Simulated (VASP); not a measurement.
# Electron bands of LaPb₃

LaPb₃ in the cubic space group Pm3̄m, a = 4.772 Å. The bands below were calculated in VASP with the r²SCAN functional (6 × 6 × 6 k-points). Zero is the Fermi level.

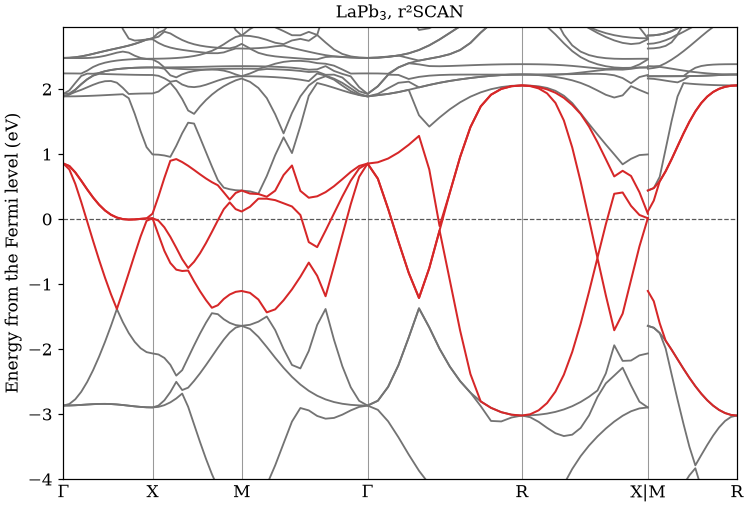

Three bands cross the Fermi level on these lines, so there is no gap. The lowest of them runs from −3.02 eV at R to 0.85 eV at Γ. Another, higher up, runs from −1.21 eV between Γ and R (about 33 % of the way from Γ) to 2.06 eV at R. Spin–orbit coupling is left out; with Pb in the crystal it would split and shift some of these bands, gaps included.

Run time: 64 s on 4 MPI ranks of Intel Xeon 6975P-C (Granite Rapids), shared host (VASP, SCF and bands, r2SCAN, LaPb3, 4 atoms, k-mesh 6×6×6, cutoff 400 eV).
